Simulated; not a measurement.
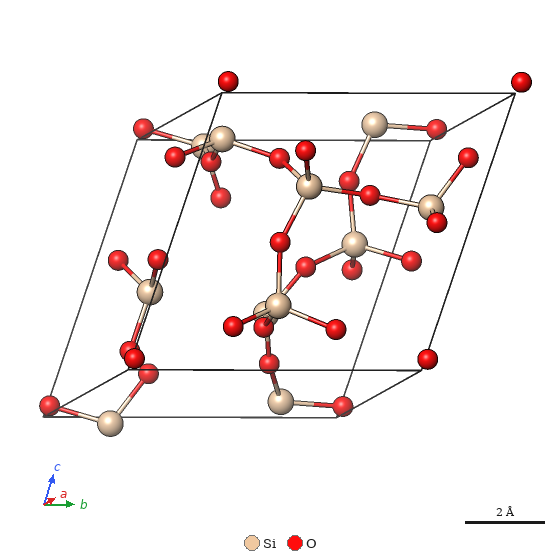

Crystal structure, ball-and-stick style, seen from a general direction. The supercell is outlined; an atom on or near a face, edge or corner is repeated at each equivalent position. The host is SiO₂, in a cell of 27 sites, and the cell carries a charge of +1.

### What defect is present?

An oxygen vacancy. Around the empty site lie two Si at about 1.5 to 1.6 Å.

Electronic-structure method: DFT PBE, scalar-relativistic, plane waves, PAW. Parameters: plane waves up to 420 eV, k-point mesh 2×2×2, Gaussian smearing of 0.01 eV, collinear spins.

### Is a magnetic moment found?

Yes, a net moment of 1.0 μB per cell in this solution.

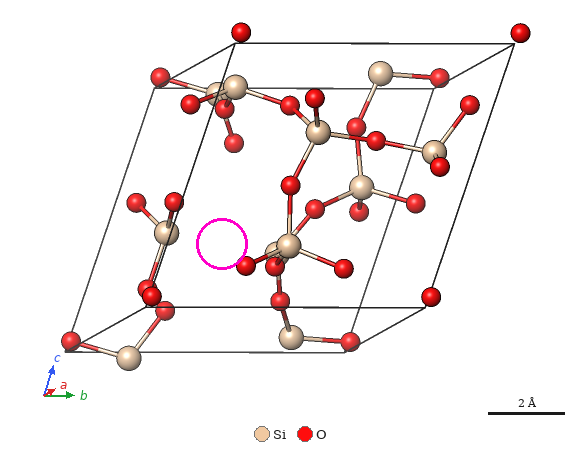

The same cell with a ring at the defect's site.

The atoms were relaxed in the host's cell with DFT PBE, scalar-relativistic, plane waves, PAW.

Run time: the PBE relaxation behind this (26 atoms in its input) needed 64 s on 4 threads of Intel Xeon Platinum 8488C (Sapphire Rapids), with a peak memory of 1.1 GiB. The machine was shared with other jobs. The program was a development build.
